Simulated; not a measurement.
# Sc on the Li site in LiF: how the atoms around it move

Sc on the Li site in LiF, a crystal with space group Fm3̄m: neutral, in a supercell of 54 atoms. The atoms were relaxed with PBEsol.

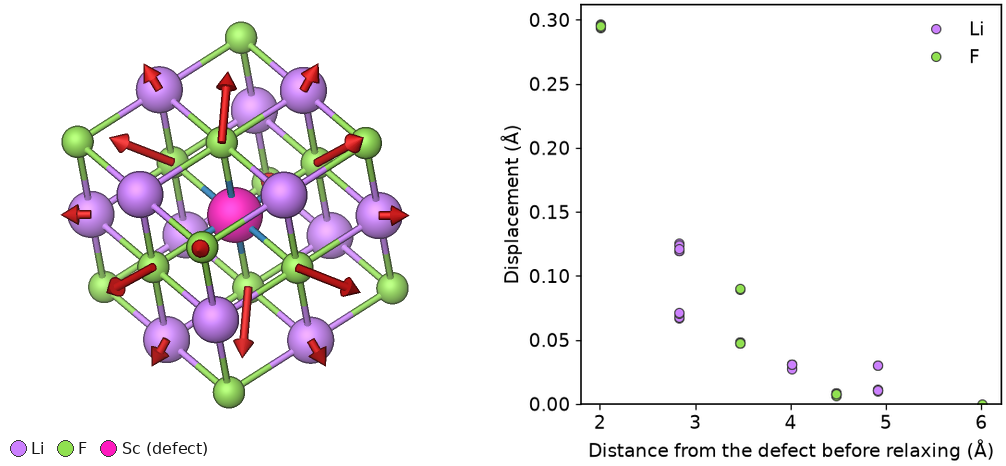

Left: the surroundings of the defect before relaxing, with arrows 5 times as long as the displacements. Right: how far each other atom moves.

The nearest neighbours of the Sc atom are six F. Their distance from it grows from 2.00 to 2.14 Å on average. Most of their motion is sideways. The largest displacement of another atom is 0.30 Å; beyond 4.2 Å, half the shortest distance between a defect and its periodic image, no atom moves by more than 0.03 Å.

Cost of the run (relaxation of atoms, PBEsol, Li26ScF27, 54 atoms, k-mesh 1×1×1, cutoff 420 eV): 86 s of wall time on 4 threads of Arm Neoverse N1, shared host.
